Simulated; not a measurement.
# Charge states of As_O in GaBO₃

As on an O site (As_O) in GaBO₃ (R3̄c), in a supercell of 80 atoms. The energies are LDA results of an electronic-structure code, at geometries from PBEsol. Formation energies are given with chemical potentials of the pure elements. For O that is the O-rich limit. Other conditions shift all charge states alike, by an amount that depends on the compounds of As too. Each straight piece belongs to one charge state, whose charge is the slope; dots mark the transition levels.

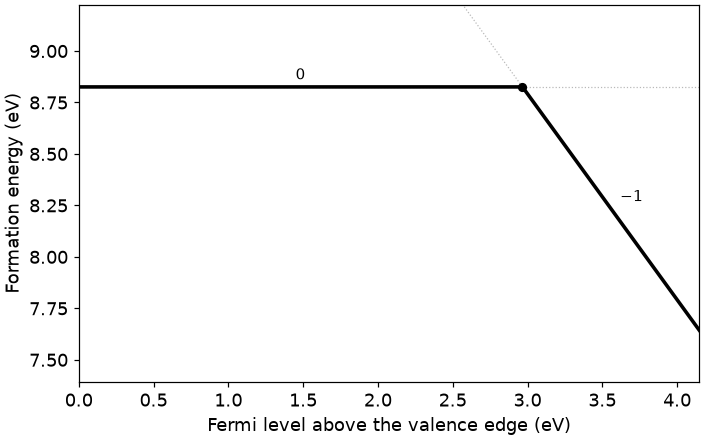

From the valence edge to the conduction edge the lowest charge state goes 0 → −1. The transition level is ε(0/−1) = 2.97 eV above the valence edge.

| charge state | formation energy at the valence edge (eV) | at the conduction edge (eV) |
| --- | --- | --- |
| 0 | 8.83 | 8.83 |
| −1 | 11.79 | 7.64 |

Charge states from 0 to −1 were run. The corrections for finite cell size reach 0.09 eV. The gap of 4.15 eV is that of LDA, which is as a rule too small; with a hybrid functional levels can move by an eV or more too. The chemical potential of As is that of the pure element; where a compound with the host's elements holds it more firmly, the true limit is lower, which raises all these energies alike and leaves the levels alone. The host's structure is taken as given; whether GaBO₃ has it at room conditions isn't tested.

Unless a measurement is named, the values are calculated.

Measured cost of this study's runs, whether or not they are used above (80 atoms), all on 4 threads of Arm Neoverse V2, shared host:

| run | level | formula | charge | k-mesh | cutoff | wall time |
| --- | --- | --- | --- | --- | --- | --- |
| SCF | LDA | Ga16B16AsO47 | -1 | 1×1×1 | 420 eV | 27 s |
| SCF and fields at the nuclei | LDA, spin-polarised | Ga16B16AsO47 | 0 | 1×1×1 | 420 eV | 66 s |
| SCF | LDA | GaBO3 | 0 | 1×1×1 | 420 eV | 12 s |
| place-levels (post-processing) | LDA | Ga16B16AsO47 | 0 | – | – | 5.5 s |

Each time is that of one step. Some steps read the files of earlier runs, which need not all be listed here.
